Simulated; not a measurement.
**Na2HgRhF6 and its Na-free host: average intercalation voltage**

What average voltage does Na2HgRhF6 give? Wanted for Na2HgRhF6 and its Na-free host: an average intercalation voltage.

Program: the Python package of the program. Level of theory: DFT LDA, plane waves, PAW. These are calculated values, not measurements.

### Step 1. Starting point

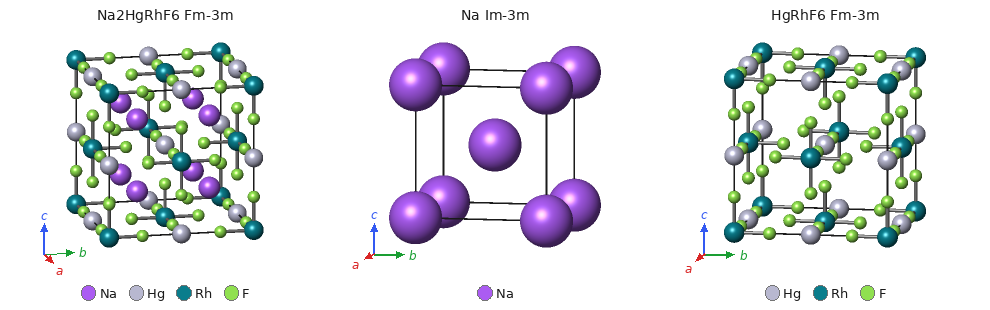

The starting structures, one conventional cell each, each at its own scale.

No structure file is read: the coordinates are typed or built in the script.

### Step 2. Script

na2hgrhf6_voltage.py reads:

```python
"""Average voltage of HgRhF6 against Na metal, after relaxing atoms and volume at fixed cell shape."""

from collections import Counter
import warnings

import dft as az
from ase import Atoms
from ase.data import atomic_masses, atomic_numbers
import numpy as np

XC = "lda"
CUTOFF_EV = 510
SCF_TOL = 1e-07
KSPACING = 0.3
OCCUPATIONS = "gaussian"
SMEARING_WIDTH = 0.1

POLARISED = {"HgRhF6", "Na2HgRhF6"}


def solve(name, crystal):
    calc = (
        crystal.calculation()
        .functional(XC)
        .basis(CUTOFF_EV)  # a bare number is in eV
        .scf(tolerance=SCF_TOL)
        .kpoints(spacing=KSPACING)  # the mesh must be finer for metals
        .occupations(OCCUPATIONS, width=SMEARING_WIDTH)
        .band_table()  # levels at the mesh points
    )
    if name in POLARISED:
        calc = calc.spin("collinear")
    calc = calc.relax(force_tolerance=0.03, fix_cell=["shape"])
    return calc.run()


def counts(outcome):
    return Counter(site.symbol for site in outcome.lattice.sites)


def gap_ev(outcome):
    # nan where the run reports no band edges: a metal, overlapping bands, or a gap that is small against the smearing
    edges = outcome.report.get("band_edges_ev")
    return edges[1] - edges[0] if edges else float("nan")

warnings.simplefilter("ignore", az.DeckWarning)

phases = {}
na2hgrhf6 = (
    az.Lattice.fcc(8.850442)
    .space_group(225)
    .atom("Na", (0.25, 0.75, 0.75))
    .atom("Hg", (0.5, 0.0, 0.0))
    .atom("Rh", (0.0, 0.0, 0.0))
    .atom("F", (0.5, 0.0, 0.730287))
    .primitive()
    .moments(Rh=0.5)
)
phases["Na2HgRhF6"] = na2hgrhf6
atoms = Atoms(
    ["Na"],
    scaled_positions=[
        (0.0, 0.0, 0.0),
    ],
    cell=[
        (-2.141, 2.141, 2.141),
        (2.141, -2.141, 2.141),
        (2.141, 2.141, -2.141),
    ],
    pbc=True,
)
na = az.Crystal.from_ase(atoms)
phases["Na"] = na
# the host keeps the framework and loses every mobile ion
host = phases["Na2HgRhF6"].resolved()
for site in phases["Na2HgRhF6"].resolved().sites:
    if site.symbol == "Na":
        host = host.vacancy("Na", at=site.position)
phases["HgRhF6"] = host.resolved()

done = {name: solve(name, crystal) for name, crystal in phases.items()}

full, empty, metal = done["Na2HgRhF6"], done["HgRhF6"], done["Na"]
n = counts(full)["Na"]
reaction = full.report["energy_sigma0_ev"] - empty.report["energy_sigma0_ev"] - n * metal.report["energy_sigma0_ev"] / len(metal.lattice.sites)
voltage = -reaction / n
v_full, v_empty = (abs(np.linalg.det(o.lattice.cell_ang)) for o in (full, empty))
print(f"average voltage {voltage:.3f} V for {n} Na per cell")
print(f"cell volume {v_empty:.2f} -> {v_full:.2f} A^3 on insertion ({100 * (v_full / v_empty - 1):+.1f} %)")
print("gaps on the mesh (eV): full", round(gap_ev(full), 2), "empty", round(gap_ev(empty), 2))
for o in (full, empty):
    print([f"{s.symbol}{m:+.2f}" for s, m in zip(o.lattice.sites, o.report["site_moments_mub"]) if abs(m) > 0.05])
mass = sum(k * atomic_masses[atomic_numbers[e]] for e, k in counts(full).items())
capacity = 26801 * 1 * n / mass
print(f"capacity {capacity:.0f} mAh/g of the full compound, energy {capacity * voltage:.0f} Wh/kg")
```

### Step 3. The calls as engine input

The package turns the script's settings into the engine's input (first run):

```yaml
crystal:
  lattice:
    bravais: fcc
    a: 8.850442
  space_group: 225
  atoms:
    - { symbol: Na, position: [0.25, 0.75, 0.75] }
    - { symbol: Hg, position: [0.5, 0.0, 0.0] }
    - { symbol: Rh, position: [0.0, 0.0, 0.0] }
    - { symbol: F, position: [0.5, 0.0, 0.730287] }
  reduce_to_primitive: true
basis:
  ecutwfc: 510.0
kpoints:
  mp_grid:
    kspacing: 0.3
hamiltonian:
  xc: lda
magnetization:
  spin_polarized: true
  per_species:
    Rh: 0.5
scf:
  convergence:
    dr2_threshold: 1.0e-07
  occupations:
    method: gaussian
    width: 0.1
relax:
  f_tol: 0.03
  cell:
    fix: [shape]
output:
  eigenvalues: true
```

### Step 4. Launch

Command:

```console
$ python na2hgrhf6_voltage.py
```

Output:

```text
RunWarning: the starting moments were not kept: the SCF closed with an absolute magnetisation of 8.3e-6 μB, where they sum to 0.5 μB in size (1 site). That is at most 0.1 of that sum. Measured as dr2_m measures the in/out step, that magnetisation stands 4.4e-12 eV from none, at or under the dr2_threshold of 1.0e-7 eV: [...]
average voltage 3.059 V for 2 Na per cell
cell volume 138.22 -> 156.13 A^3 on insertion (+13.0 %)
gaps on the mesh (eV): full nan empty nan
[]
['Rh+0.53']
capacity 116 mAh/g of the full compound, energy 354 Wh/kg
```

(Warnings from the package without file and line, shortened, repeats left out.)

Run time: 2.9 min. Hardware: 1 thread of Arm Neoverse V2, shared host; peak memory 0.7 GiB.

### Step 5. Inputs of later runs

The engine's inputs for the other runs:

Run 2, against run 1:

```diff
@@ -3,3 +3,3 @@
-    bravais: fcc
-    a: 8.850442
-  space_group: 225
+    - [-2.141, 2.141, 2.141]
+    - [2.141, -2.141, 2.141]
+    - [2.141, 2.141, -2.141]
@@ -7,5 +7 @@
-    - { symbol: Na, position: [0.25, 0.75, 0.75] }
-    - { symbol: Hg, position: [0.5, 0.0, 0.0] }
-    - { symbol: Rh, position: [0.0, 0.0, 0.0] }
-    - { symbol: F, position: [0.5, 0.0, 0.730287] }
-  reduce_to_primitive: true
+    - { symbol: Na, position: [0.0, 0.0, 0.0] }
@@ -19,4 +14,0 @@
-magnetization:
-  spin_polarized: true
-  per_species:
-    Rh: 0.5
```

Run 3, against run 1:

```diff
@@ -3,3 +3,3 @@
-    bravais: fcc
-    a: 8.850442
-  space_group: 225
+    - [5.419332733169649e-16, 4.425221, 4.425221]
+    - [4.425221, 2.7096663665848244e-16, 4.425221]
+    - [4.425221, 4.425221, 0.0]
@@ -7,2 +7 @@
-    - { symbol: Na, position: [0.25, 0.75, 0.75] }
-    - { symbol: Hg, position: [0.5, 0.0, 0.0] }
+    - { symbol: Hg, position: [0.5, 0.5, 0.5] }
@@ -10,2 +9,10 @@
-    - { symbol: F, position: [0.5, 0.0, 0.730287] }
-  reduce_to_primitive: true
+    - { symbol: F, position: [0.23028700000000002, 0.23028700000000013, 0.769713] }
+    - { symbol: F, position: [0.769713, 0.769713, 0.23028700000000002] }
+    - { symbol: F, position: [0.23028700000000013, 0.7697129999999999, 0.23028700000000013] }
+    - { symbol: F, position: [0.769713, 0.23028700000000002, 0.769713] }
+    - { symbol: F, position: [0.7697129999999999, 0.23028700000000013, 0.23028700000000013] }
+    - { symbol: F, position: [0.23028700000000002, 0.769713, 0.769713] }
+  conventional_axes:
+    - [-1, 1, 1]
+    - [1, -1, 1]
+    - [1, 1, -1]
```

### Step 6. Run by run

The 3 runs, in the order started:

```csv
run,system,space group at the end,spin polarised,energy (eV/atom),final volume (Å³/atom),pressure (GPa),moment (μB/cell),SCF cycles in all,CPU time (s)
1,Na2HgRhF6 (10 atoms),Fm-3m,yes,-2749.6977,15.61,-0.01,0.00,45,82
2,Na (1 atom),Im-3m,not set,-1466.6091,33.38,-0.03,0.00,18,2.3
3,HgRhF6 (8 atoms),Fm-3m,yes,-3069.7050,17.28,0.02,1.00,63,90
```

Energies are extrapolated to zero smearing width, as in the script. Totals carry meaning only in balanced differences at one level of theory.

### Step 7. How the relaxation of run 1 went

The steps of the relaxation:

| step | energy from step 1 (eV/cell) | largest force component (eV/Å) | pressure (GPa) | volume (Å³) |
| --- | --- | --- | --- | --- |
| 1 | 0.0000 | 0.5215 | -6.50 | 173.31 |
| 2 | -0.3712 | 0.2440 | -0.92 | 156.94 |
| 3 | -0.3842 | 0.0337 | 0.08 | 155.69 |
| 4 | -0.3846 | 0.0040 | -0.01 | 156.13 |
| 5 | -0.3831 | 0.0046 | -0.01 | 156.13 |

Step 1 is the start. Step 5 repeats the geometry before it on a plane-wave basis chosen anew for that cell, so its energy need not be comparable with the rows above.

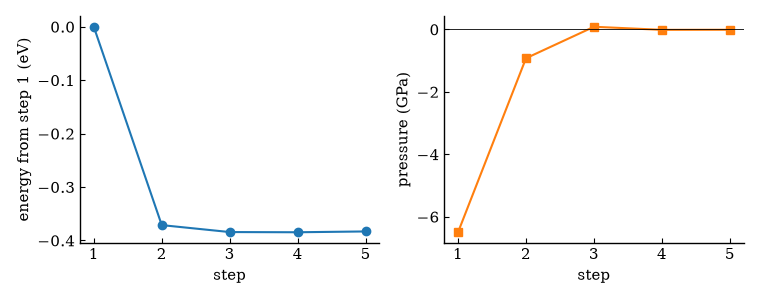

Energy and pressure along the relaxation.

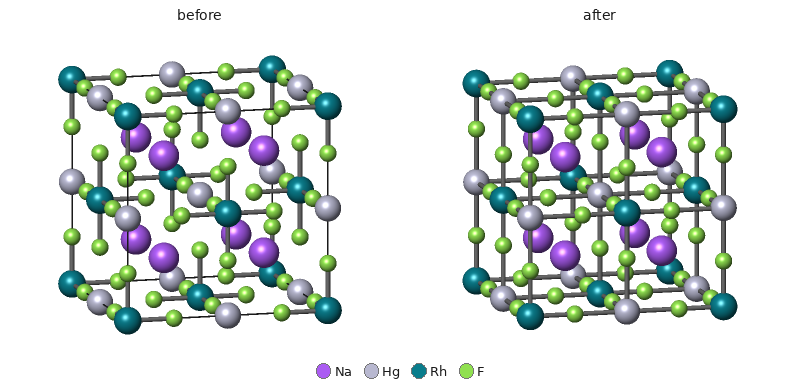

Before and after, at one scale.

Lengths and angles in the start's conventional setting:

|  | before | after | change |
| --- | --- | --- | --- |
| a (Å) | 8.850 | 8.548 | -3.4 % |
| b (Å) | 8.850 | 8.548 | -3.4 % |
| c (Å) | 8.850 | 8.548 | -3.4 % |
| volume (Å³/atom) | 17.33 | 15.61 | -9.9 % |
| shortest distance (Å) | 2.038 | 1.970 | -3.3 % |
| space group (0.01 Å) | Fm-3m | Fm-3m | same |

Forces and stress were held to the start's 48 operations: a distortion of lower symmetry was not tested.

### Step 8. Path of the relaxation of run 2

The steps of the relaxation:

| step | E - E(step 1) (eV/cell) | largest force component (eV/Å) | pressure (GPa) | volume (Å³) |
| --- | --- | --- | --- | --- |
| 1 | 0.0000 | 0.0000 | -1.11 | 39.26 |
| 2 | -0.0069 | 0.0000 | -0.98 | 38.20 |
| 3 | -0.0235 | 0.0000 | 0.13 | 32.84 |
| 4 | -0.0236 | 0.0000 | -0.03 | 33.38 |
| 5 | -0.0236 | 0.0000 | -0.03 | 33.38 |

Step 1 is the start. Step 5 repeats the geometry before it on a plane-wave basis chosen anew for that cell, so its energy need not be comparable with the rows above.

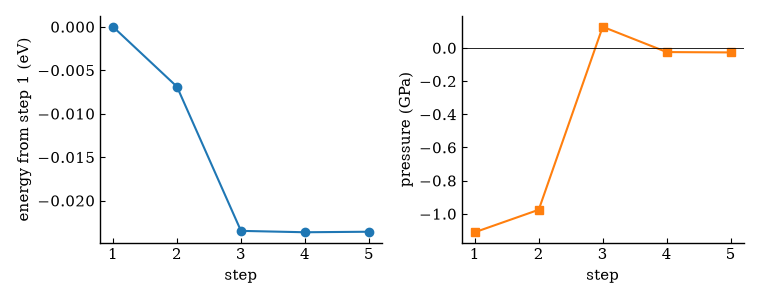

Energy and pressure along the relaxation.

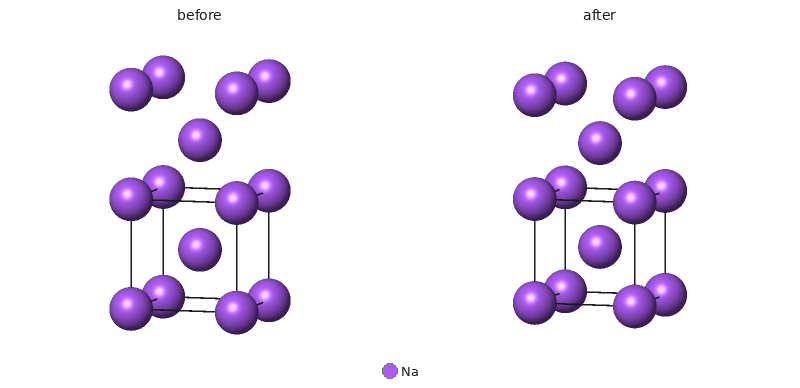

The structure before (left) and after (right) the relaxation, drawn at the same scale.

Lengths and angles in the start's conventional setting:

|  | before | after | change |
| --- | --- | --- | --- |
| a (Å) | 4.282 | 4.057 | -5.3 % |
| b (Å) | 4.282 | 4.057 | -5.3 % |
| c (Å) | 4.282 | 4.057 | -5.3 % |
| volume (Å³/atom) | 39.26 | 33.38 | -15.0 % |
| shortest distance (Å) | 3.708 | 3.513 | -5.3 % |
| space group (0.01 Å) | Im-3m | Im-3m | same |

Forces and stress were held to the start's 48 operations: a distortion of lower symmetry was not tested.

### Step 9. Outcome

| quantity | value |
| --- | --- |
| average voltage | 3.059 V |
| capacity | 116 mAh/g |
| runs compared | 3 |

**Reading.** The voltage is an average between the two end compositions, without entropy or volume terms. The average voltage against Na metal is 3.059 V for 2 Na a cell, and insertion changes the volume by +13.0 % with the cell's shape held. In run 1, the volume shrank by 9.9 % over 3 moves, and the space group stayed Fm-3m. In run 2, the volume shrank by 15.0 % over 3 moves, and the space group stayed Im-3m. Reading the output:
- The SCF didn't keep the moments it started from (some shrank, vanished or turned); what is printed is the state reached.
- Atoms and volume are relaxed with the cell's shape held, which in cells of lower than cubic symmetry can hide stresses and shift volumes.
- The emptied host keeps the framework's symmetry and may not be a stable phase; the voltage is an average over full removal at zero temperature. Magnetic phases start from parallel moments and may not end in their lowest magnetic state. Mesh, spin state and self-interaction can shift such a voltage by tenths of a volt. It is a formal energy of removing every such ion; where the cations can't give all the electrons, the anions are oxidised, and no electrode works so. The starting moments were not kept in at least one run, so it stands on a weaker or other magnetic state than the one typed. Spin-orbit coupling is left out, though heavy elements are present. Whether this is the phase that is stable at ambient conditions was not tested.
